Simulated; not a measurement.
**H_i (4-fold void) (+1) in a 32-atom cell of MgS (F-43m)**

Aim: the structure, spin and electronic states of H_i (4-fold void) in MgS (F-43m) with charge +1. The model is a cell of 32 host atoms with 1 H put in.

Main program and level: unnamed code; plane-wave PAW DFT, PBEsol; relaxation and single points of a defect supercell at fixed charge in a uniform background.

## 1. The structure

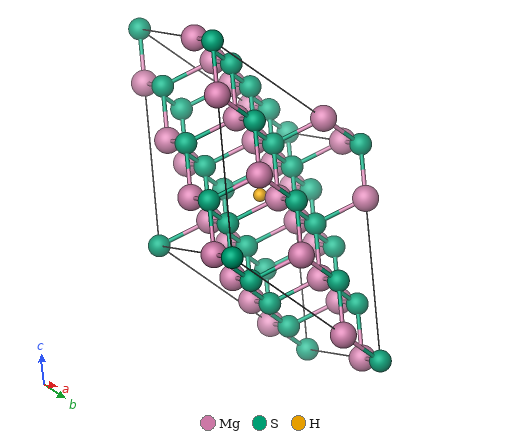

The starting structure, seen slightly off an axis (magnesium pink, sulfur teal, hydrogen orange). Some periodic images of atoms are drawn too.

The cell holds 33 atoms: 16 Mg, 16 S and 1 H. Cell: a = 9.789 Å, b = 9.789 Å, c = 9.789 Å, α = 109.5°, β = 109.5°, γ = 109.5°. It derives from MgS (space group F-43m). Nearest the centre at fractional (0.250, 0.250, 0.250): H33 at 0.00 Å, Mg7 at 2.45 Å, Mg10 at 2.45 Å, Mg6 at 2.45 Å, Mg1 at 2.45 Å, S23 at 2.83 Å, S18 at 2.83 Å, S27 at 2.83 Å. The cell carries charge +1.

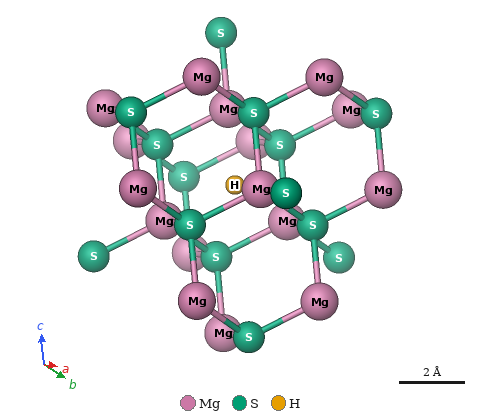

The atoms within 5 Å of the centre.

Screening for the image-charge correction: ε∞ = 4.14, ε0 = 6.69, from a response run on this crystal (DFPT, PBEsol) at that run's own cell.

The cell's shortest repeat is 9.8 Å.

## 2. Relaxation, PBEsol

Each atom starts 0.03 Å or so off its site in a random direction: a symmetric start keeps its symmetry, and would miss off-centre moves and Jahn–Teller distortions. Forces are taken at the zone centre alone. The cell holds 1 electron fewer than the neutral one, with a uniform background that keeps it neutral on the whole.

Input file qp1.relax_smeared/input.yaml:

```yaml
crystal:
  lattice:
    - [-5.6515324, 5.6515324, -5.6515324]
    - [5.6515324, 5.6515324, 5.6515324]
    - [5.6515324, -5.6515324, -5.6515324]
  atoms:
    - { symbol: Mg, position: [0.0, 0.0, 0.0] }
    - { symbol: Mg, position: [0.0, 0.25, 0.75] }
    - { symbol: Mg, position: [0.0, 0.5, 0.5] }
    - { symbol: Mg, position: [0.0, 0.75, 0.25] }
    - { symbol: Mg, position: [0.25, 0.0, 0.75] }
    - { symbol: Mg, position: [0.25, 0.25, 0.5] }
    - { symbol: Mg, position: [0.25, 0.5, 0.25] }
    - { symbol: Mg, position: [0.25, 0.75, 0.0] }
    - { symbol: Mg, position: [0.5, 0.0, 0.5] }
    - { symbol: Mg, position: [0.5, 0.25, 0.25] }
    - { symbol: Mg, position: [0.5, 0.5, 0.0] }
    - { symbol: Mg, position: [0.5, 0.75, 0.75] }
    - { symbol: Mg, position: [0.75, 0.0, 0.25] }
    - { symbol: Mg, position: [0.75, 0.25, 0.0] }
    - { symbol: Mg, position: [0.75, 0.5, 0.75] }
    - { symbol: Mg, position: [0.75, 0.75, 0.5] }
    - { symbol: S, position: [0.0, 0.0, 0.25] }
    - { symbol: S, position: [0.0, 0.25, 0.0] }
    - { symbol: S, position: [0.0, 0.5, 0.75] }
    - { symbol: S, position: [0.0, 0.75, 0.5] }
    - { symbol: S, position: [0.25, 0.0, 0.0] }
    - { symbol: S, position: [0.25, 0.25, 0.75] }
    - { symbol: S, position: [0.25, 0.5, 0.5] }
    - { symbol: S, position: [0.25, 0.75, 0.25] }
    - { symbol: S, position: [0.5, 0.0, 0.75] }
    - { symbol: S, position: [0.5, 0.25, 0.5] }
    - { symbol: S, position: [0.5, 0.5, 0.25] }
    - { symbol: S, position: [0.5, 0.75, 0.0] }
    - { symbol: S, position: [0.75, 0.0, 0.5] }
    - { symbol: S, position: [0.75, 0.25, 0.25] }
    - { symbol: S, position: [0.75, 0.5, 0.0] }
    - { symbol: S, position: [0.75, 0.75, 0.75] }
  supercell: [1, 1, 1]
  defects: [{ interstitial: { symbol: H, position: [0.25, 0.250001, 0.25] } }]
total_charge: 1
basis:
  ecutwfc: 420
  xc_grid: 2
hamiltonian:
  xc: pbesol
kpoints:
  mp_grid: { grid: [1, 1, 1] }
scf:
  occupations: { method: fermi_dirac, width: 0.01 }
  max_iter: 100
output:
  forces: true
  charged_corrections: { epsilon: 4.14, static_epsilon: 6.69 }
relax:
  f_tol: 0.01
  max_steps: 80
  random_displacement: { amplitude: 0.03, seed: 7 }
checkpoint:
  write: "../qp1.relax_smeared.run"
  compress: false
  write_wavefunctions: true
  write_every: 100000
```

On the command line:

```console
$ dft run input.yaml --threads 4 --pin off --max-ram 7536MiB --backend cpu --events-out ev --progress --plain --runs-dir out
```

Numbers of over 12 decimals in the logs are rounded to 6 here.

Output:

```text
[... repeated set-up lines and file paths are left out, and long positions are rounded to six places ...]
Engine: dft, x86_64-unknown-linux-gnu
Pseudopotentials: kind: paw
Pseudopotential: Mg, paw, valence charge 10, recommended cutoff 420 eV (normal), Mg.paw
Pseudopotential: S, paw, valence charge 6, recommended cutoff 420 eV (normal), S.paw
Pseudopotential: H, paw, valence charge 1, recommended cutoff 420 eV (normal), H.paw
Functional definition: PBEsol
  exchange = pbesol_x
  correlation = pbesol_c
Crystal: 33 atoms, lattice volume = 722.036 Å³
Basis set: ecut = 420 eV, 14171 PW (Γ), exchange–correlation on 144×144×144 points (8 copies of the dense FFT grid, shifted against one another)
Bands: 161, of which v1, the nominal top of the filled ones, is band 128 counted from 1 (127 counted from 0)
Symmetry: 1 space group operations
k-points: 1
Non-local potential: Mg, projectors of the file, l = 0: 3, l = 1: 2, l = 2: 1
Non-local potential: S, projectors of the file, l = 0: 2, l = 1: 2, l = 2: 2
Non-local potential: H, projectors of the file, l = 0: 2, l = 1: 1
PAW form: soft (Blöchl's): semilocal exchange-correlation on the pseudo side does not see the compensation charge
PAW frozen core: Mg, regenerated for the run's functional, and the local potential with it (the file was generated under x = pbe(κ = 0.804, μ = 0.219515), c = pbe(β = 0.066725))
PAW frozen core: S, regenerated for the run's functional, and the local potential with it (the file was generated under x = pbe(κ = 0.804, μ = 0.219515), c = pbe(β = 0.066725))
PAW one-centre angular grid: Mg, 110 points (default); XC on 64 Gauss nodes
PAW one-centre angular grid: S, 110 points (default); XC on 64 Gauss nodes
PAW one-centre angular grid: H, 110 points (default); XC on 64 Gauss nodes
Initial density: superposition of atomic densities (neutral atoms scaled as one to the charged cell's electrons: chi_scale 0, normalization atom), corrected by the library's trained network
Initial wavefunctions: pseudopotential atomic-orbital guess
Functional: x = pbesol(κ = 0.804, μ = 0.123457), c = pbesol(β = 0.046)
SCF iter   1: F=—  HF=-44813.744340 eV  |F-HF|=—  |Δ(HF+E_count)|=         —  Δρ=1.88e-2  dr2=5.94e0  ethr=1.77e-3  ⟨swp⟩=6.0  Hψ=697  notcnv=0  defer=2
preconditioner: auto → Resta (q_TF=auto, 2.295 Å⁻¹)  ε∞=3.6  [insulator: Δε(μ)=1.500 eV  Ē_g=9.675 eV  σ=0.010 eV  W_gap=1.00  n_scr=140 (ndim 8)  ℏωp=15.6 eV  f_vac=0.020  D(μ)=0.00/eV (n_scr^D=0)  ε∞_Penn≈3.6]
SCF iter   2: F=—  HF=-44812.192998 eV  |F-HF|=—  |Δ(HF+E_count)|=    1.55e0  Δρ=6.52e-3  dr2=6.72e-1  ethr=1.77e-3  ⟨swp⟩=3.0  Hψ=244  notcnv=0  defer=28
SCF iter   3: F=—  HF=-44812.387707 eV  |F-HF|=—  |Δ(HF+E_count)|=   1.95e-1  Δρ=1.93e-2  dr2=6.38e0  ethr=2.63e-4  ⟨swp⟩=3.0  Hψ=240  notcnv=0  defer=28  recentre
SCF iter   4: F=—  HF=-44812.208995 eV  |F-HF|=—  |Δ(HF+E_count)|=   1.79e-1  Δρ=6.88e-3  dr2=8.78e-1  ethr=2.63e-4  ⟨swp⟩=3.0  Hψ=187  notcnv=0  defer=28
SCF iter   5: F=—  HF=-44812.087790 eV  |F-HF|=—  |Δ(HF+E_count)|=   1.21e-1  Δρ=4.81e-3  dr2=4.55e-1  ethr=2.63e-4  ⟨swp⟩=2.0  Hψ=191  notcnv=0  defer=28
SCF iter   6: F=—  HF=-44812.049404 eV  |F-HF|=—  |Δ(HF+E_count)|=   3.84e-2  Δρ=4.09e-3  dr2=3.15e-1  ethr=1.78e-4  ⟨swp⟩=2.0  Hψ=134  notcnv=0  defer=28
SCF iter   7: F=—  HF=-44812.021410 eV  |F-HF|=—  |Δ(HF+E_count)|=   2.80e-2  Δρ=9.51e-4  dr2=1.32e-2  ethr=1.23e-4  ⟨swp⟩=2.0  Hψ=134  notcnv=0  defer=28
SCF iter   8: F=—  HF=-44812.022904 eV  |F-HF|=—  |Δ(HF+E_count)|=   1.49e-3  Δρ=2.06e-3  dr2=7.81e-2  ethr=5.17e-6  ⟨swp⟩=2.0  Hψ=189  notcnv=0  defer=28
SCF iter   9: F=—  HF=-44812.022050 eV  |F-HF|=—  |Δ(HF+E_count)|=   8.54e-4  Δρ=2.29e-3  dr2=9.62e-2  ethr=5.17e-6  ⟨swp⟩=2.0  Hψ=152  notcnv=0  defer=28
SCF iter  10: F=—  HF=-44812.021822 eV  |F-HF|=—  |Δ(HF+E_count)|=   2.29e-4  Δρ=1.64e-3  dr2=4.76e-2  ethr=5.17e-6  ⟨swp⟩=2.0  Hψ=134  notcnv=0  defer=28
SCF iter  11: F=—  HF=-44812.021255 eV  |F-HF|=—  |Δ(HF+E_count)|=   5.66e-4  Δρ=1.26e-3  dr2=2.83e-2  ethr=5.17e-6  ⟨swp⟩=1.0  Hψ=133  notcnv=0  defer=28
SCF iter  12: F=—  HF=-44812.020635 eV  |F-HF|=—  |Δ(HF+E_count)|=   6.20e-4  Δρ=2.67e-4  dr2=1.26e-3  ethr=5.17e-6  ⟨swp⟩=1.0  Hψ=133  notcnv=0  defer=28
SCF iter  13: F=—  HF=-44812.021127 eV  |F-HF|=—  |Δ(HF+E_count)|=   4.92e-4  Δρ=6.39e-5  dr2=7.03e-5  ethr=4.92e-7  ⟨swp⟩=1.0  Hψ=133  notcnv=0  defer=28
SCF iter  14: F=—  HF=-44812.021127 eV  |F-HF|=—  |Δ(HF+E_count)|=   4.82e-7  Δρ=4.49e-5  dr2=3.82e-5  ethr=2.74e-8  ⟨swp⟩=1.0  Hψ=133  notcnv=0  defer=28
SCF iter  15: F=—  HF=-44812.021126 eV  |F-HF|=—  |Δ(HF+E_count)|=   6.38e-7  Δρ=1.24e-5  dr2=2.97e-6  ethr=1.49e-8  ⟨swp⟩=1.0  Hψ=133  notcnv=0  defer=28
SCF iter  16: F=-44812.021126 eV  HF=-44812.021126 eV  |F-HF|=2.13e-8  |Δ(HF+E_count)|=   4.71e-8  Δρ=1.52e-6  dr2=3.63e-8  ethr=9.77e-10  ⟨swp⟩=3.0  Hψ=294  notcnv=0
SCF 1 converged in 16 iterations: F = -44812.021126 eV  dr2 = 3.63e-8
  greatest PAW one-centre occupation: 1.000 electrons in one spin orbital (limit 2), on the Mg atom at site 7 (counted from 0), in its partial waves of l = 0
relax step   1: F+E_penalty+E_count = -44812.02112580 eV  Δ(F+E_penalty+E_count) = +0.000e0 eV  max|allowed force component| = 4.957e-1 eV/Å  Δτ_max = 0.0000 Å  (16 SCF iters, dr2 threshold 2.50e-6 eV, accepted)
[... the SCF cycles and remarks between the steps are left out from here to the last step ...]
relax step   2: F+E_penalty+E_count = -44812.24304671 eV  Δ(F+E_penalty+E_count) = -2.219e-1 eV  max|allowed force component| = 5.055e-1 eV/Å  Δτ_max = 0.1450 Å  (8 SCF iters, dr2 threshold 1.54e-5 eV, accepted)
relax step   3: F+E_penalty+E_count = -44812.47139637 eV  Δ(F+E_penalty+E_count) = -2.283e-1 eV  max|allowed force component| = 9.363e-1 eV/Å  Δτ_max = 0.1969 Å  (6 SCF iters, dr2 threshold 1.60e-5 eV, accepted)
relax step   4: F+E_penalty+E_count = -44812.72511786 eV  Δ(F+E_penalty+E_count) = -2.537e-1 eV  max|allowed force component| = 1.432e0 eV/Å  Δτ_max = 0.1950 Å  (5 SCF iters, dr2 threshold 1.00e-4 eV, accepted)
relax step   5: F+E_penalty+E_count = -44813.08645160 eV  Δ(F+E_penalty+E_count) = -3.613e-1 eV  max|allowed force component| = 2.006e0 eV/Å  Δτ_max = 0.1916 Å  (5 SCF iters, dr2 threshold 1.00e-4 eV, accepted)
relax step   6: F+E_penalty+E_count = -44813.64444845 eV  Δ(F+E_penalty+E_count) = -5.580e-1 eV  max|allowed force component| = 2.389e0 eV/Å  Δτ_max = 0.1957 Å  (5 SCF iters, dr2 threshold 1.00e-4 eV, accepted)
[...]
relax step  19: F+E_penalty+E_count = -44814.95157241 eV  Δ(F+E_penalty+E_count) = -4.650e-4 eV  max|allowed force component| = 1.356e-2 eV/Å  Δτ_max = 0.0476 Å  (5 SCF iters, accepted)
relax step  20: F+E_penalty+E_count = -44814.95142689 eV  Δ(F+E_penalty+E_count) = +1.455e-4 eV  max|allowed force component| = 4.268e-2 eV/Å  Δτ_max = 0.0488 Å  (5 SCF iters, dr2 threshold 1.02e-7 eV, rejected (line search))
relax step  21: F+E_penalty+E_count = -44814.95172795 eV  Δ(F+E_penalty+E_count) = -1.555e-4 eV  max|allowed force component| = 1.501e-3 eV/Å  Δτ_max = 0.0198 Å  (5 SCF iters, accepted)
SCF iter   1: F=—  HF=-44814.951300 eV  |F-HF|=—  |Δ(HF+E_count)|=         —  Δρ=3.58e-4  dr2=4.55e-4  ethr=1.80e-6  ⟨swp⟩=6.0  Hψ=439  notcnv=0  defer=28
SCF iter   2: F=—  HF=-44814.951266 eV  |F-HF|=—  |Δ(HF+E_count)|=   3.43e-5  Δρ=1.90e-4  dr2=1.32e-4  ethr=1.78e-7  ⟨swp⟩=2.0  Hψ=187  notcnv=0  defer=28
SCF iter   3: F=—  HF=-44814.951303 eV  |F-HF|=—  |Δ(HF+E_count)|=   3.72e-5  Δρ=1.52e-5  dr2=2.28e-6  ethr=5.15e-8  ⟨swp⟩=2.0  Hψ=223  notcnv=0  defer=28
SCF iter   4: F=—  HF=-44814.951738 eV  |F-HF|=—  |Δ(HF+E_count)|=   4.35e-4  Δρ=5.54e-6  dr2=3.11e-7  ethr=8.91e-10  ⟨swp⟩=2.0  Hψ=197  notcnv=0  defer=28
SCF iter   5: F=-44814.951738 eV  HF=-44814.951738 eV  |F-HF|=3.59e-9  |Δ(HF+E_count)|=   9.45e-8  Δρ=1.06e-6  dr2=1.39e-8  ethr=3.91e-11  ⟨swp⟩=5.0  Hψ=486  notcnv=0
SCF 22 converged in 5 iterations: F = -44814.951738 eV  dr2 = 1.39e-8
relax step  22: F+E_penalty+E_count = -44814.95173841 eV  Δ(F+E_penalty+E_count) = -1.046e-5 eV  max|allowed force component| = 4.668e-3 eV/Å  Δτ_max = 0.0198 Å  (5 SCF iters, accepted)
NSCF: frozen V_eff on 1 k-points
the band table was solved once a step of the walk had ended and its energy, with any forces and stress, was formed, with the checks that follow a solve (694 applications of the Hamiltonian). They found nothing against the state; [...]
SCF converged after 5 iterations
Free energy (F): -44814.951738 eV
Harris-Foulkes:  -44814.951738 eV  (|F-HF|=3.59e-9)
Internal energy: -44814.951738 eV  (E = F + TS)
E sigma→0 (E₀):  -44814.951738 eV
Fermi energy:    4.793793 eV
--- Per-component energies (eV) ---
  E_band       = -5887.458654
  E_kinetic    = 2951.393270
  E_local      = -30161.927555  (includes V_loc(G=0)·N_el)
  E_nonlocal   = 1991.161409
  E_hartree    = 10925.365551
  E_xc         = -2011.655915
  E_vxc        = -2012.485677  (∫ρ·V_xc dr)
  E_paw        = -13846.726528  (= ΣΔE_a)
  E_vpaw       = -506.329938  (= ΣTr[D̂ρ^β])
  E_aug_tail   = -0.001106  (compensation charges beyond the density's cutoff)
  E_ewald      = -14664.493848
  E_core_change = 1.932985  (= ΣΔE_core)
  E_smearing   = -0.000000  (= −TS)
  E_closure    = -0.000000  (closes the sum)
  E_deformation_potential = 10.574905  (in the stress; not in F)
  Σ components = -44814.951738   (vs F -44814.951738, Δ=0.00e0)
--- Forces (eV/Å), atoms counted from 1 ---
  atom   1  Mg     0.00093940     0.00245099     0.00103623
  atom   2  Mg     0.00138971    -0.00234810    -0.00264646
  atom   3  Mg    -0.00006378    -0.00000218    -0.00042986
  atom   4  Mg    -0.00035226     0.00018731     0.00008190
  atom   5  Mg     0.00006142    -0.00009676     0.00022763
  atom   6  Mg    -0.00005454     0.00011032     0.00007931
  atom   7  Mg    -0.00169154    -0.00244652     0.00197179
  atom   8  Mg    -0.00002715    -0.00051326    -0.00006473
  atom   9  Mg     0.00002561     0.00001909    -0.00001486
  atom  10  Mg     0.00037640    -0.00066673    -0.00023015
  atom  11  Mg    -0.00005420     0.00029065     0.00039832
  atom  12  Mg     0.00009670     0.00017320     0.00055737
  atom  13  Mg     0.00014571     0.00006607    -0.00028974
  atom  14  Mg    -0.00168389     0.00152026    -0.00174469
  atom  15  Mg    -0.00035799    -0.00018044    -0.00027391
  atom  16  Mg     0.00017303     0.00021710     0.00014754
  atom  17  S     -0.00014114    -0.00041154     0.00052217
  atom  18  S     -0.00149127     0.00387335    -0.00061522
  atom  19  S      0.00044040    -0.00037742     0.00013711
  atom  20  S     -0.00045811    -0.00010368     0.00001394
  atom  21  S     -0.00112557    -0.00017473    -0.00107930
  atom  22  S     -0.00116192     0.00141202    -0.00000591
  atom  23  S      0.00038080     0.00012086     0.00023912
  atom  24  S      0.00020787    -0.00040527     0.00003968
  atom  25  S      0.00013793    -0.00006363     0.00009866
  atom  26  S     -0.00012309     0.00021311    -0.00021619
  atom  27  S     -0.00008022     0.00187986    -0.00167032
  atom  28  S     -0.00015869     0.00023784    -0.00025115
  atom  29  S      0.00005373    -0.00003104     0.00018739
  atom  30  S      0.00035008     0.00007374     0.00043387
  atom  31  S      0.00058229    -0.00005014     0.00025666
  atom  32  S      0.00024217    -0.00028860    -0.00030982
  atom  33  H      0.00340035    -0.00466695     0.00339459
  max |Σ_I F_I| component: 2.17e-5 eV/Å
--- Charged-cell corrections in eV (Makov–Payne, q = +1.000 e, ε = 6.690) ---
  F (periodic)     = -44814.951738  (uncorrected; the corrections below are reported, never added to it)
  E_corr1          = +0.346505  (monopole, q²α_M/2εL)
  F Makov-Payne    = -44814.605234  (F + E_corr1; no measured alignment; for a localised charge, not one spread in a band: unchecked)
  no potential alignment in this run, which stands beside a crystal: run the host's input off dft write-host-input, and read the two finished runs by dft place-levels (neither reads a slab, a wire or a sheet, whose cell leaves a vacuum)
--- Band table (eV) ---
  k-point 0: bands = ["-70.7592", "-70.3523", "-70.3514", "-70.3498", [... 153 left out ...] "10.0023", "10.0027", "10.2175", "10.7640"]
--- Relaxed structure (22 steps of the walk, 19 accepted, 0 SCFs on fresh bases) ---
  F+E_penalty+E_count = -44814.95173841 eV   max|allowed force component| = 4.668e-3 eV/Å
  atoms:
    - { symbol: Mg, position: [0.000186, -0.020172, 0.008468] }
    - { symbol: Mg, position: [4.0955020231547845e-6, 0.250090, 0.738068] }
    - { symbol: Mg, position: [0.003561, 0.503783, 0.510424] }
    - { symbol: Mg, position: [0.003564, 0.752124, 0.262103] }
    - { symbol: Mg, position: [0.249641, -0.003714, 0.754638] }
    - { symbol: Mg, position: [0.252986, 0.250112, 0.508577] }
    - { symbol: Mg, position: [0.270427, 0.520419, 0.278801] }
    - { symbol: Mg, position: [0.252981, 0.750175, 0.008418] }
    - { symbol: Mg, position: [0.501515, 0.001746, 0.506377] }
    - { symbol: Mg, position: [0.503471, 0.250088, 0.262219] }
    - { symbol: Mg, position: [0.503440, 0.503910, 0.008443] }
    - { symbol: Mg, position: [0.501586, 0.748111, 0.760113] }
    - { symbol: Mg, position: [0.749910, -0.003569, 0.256746] }
    - { symbol: Mg, position: [0.712524, 0.250139, 0.008381] }
    - { symbol: Mg, position: [0.749886, 0.498493, 0.754742] }
    - { symbol: Mg, position: [0.752863, 0.750004, 0.508317] }
    - { symbol: S, position: [0.001422, 0.000190, 0.260962] }
    - { symbol: S, position: [0.034072, 0.250055, 0.008464] }
    - { symbol: S, position: [0.001360, 0.502611, 0.758467] }
    - { symbol: S, position: [0.000981, 0.749772, 0.508086] }
    - { symbol: S, position: [0.255254, 0.001386, 0.008440] }
    - { symbol: S, position: [0.255149, 0.250095, 0.759786] }
    - { symbol: S, position: [0.251338, 0.500049, 0.510925] }
    - { symbol: S, position: [0.251295, 0.752502, 0.258342] }
    - { symbol: S, position: [0.501506, -0.003255, 0.755048] }
    - { symbol: S, position: [0.501329, 0.250116, 0.508769] }
    - { symbol: S, position: [0.503859, 0.498762, 0.257109] }
    - { symbol: S, position: [0.501340, 0.750439, 0.008431] }
    - { symbol: S, position: [0.748831, -0.002424, 0.505936] }
    - { symbol: S, position: [0.754902, 0.250104, 0.261743] }
    - { symbol: S, position: [0.754853, 0.503497, 0.008407] }
    - { symbol: S, position: [0.748918, 0.747729, 0.755944] }
    - { symbol: H, position: [0.174751, 0.250553, 0.008284] }
```

Wall time 30 s (4 threads of AMD EPYC 9R14 (Zen 4), shared host); peak memory 0.84 GiB.

[end of part 1 of 2]

[Logs are printed without paths, hosts, clocks, repeated set-up lines and the standing remarks that a program may print on its own settings, such as how far it seeks lower states.]

[Hosts, paths, dates, database ids (printed as entryN), source tags and the programs' standing remarks are cut or masked in the printed files.]

[A defect's name tells the site on which it was built; relaxed atoms can leave that site.]

[For some hosts the program warned that the k-mesh of the response run may be too coarse for force constants and the static dielectric constant; such warnings are not shown here.]
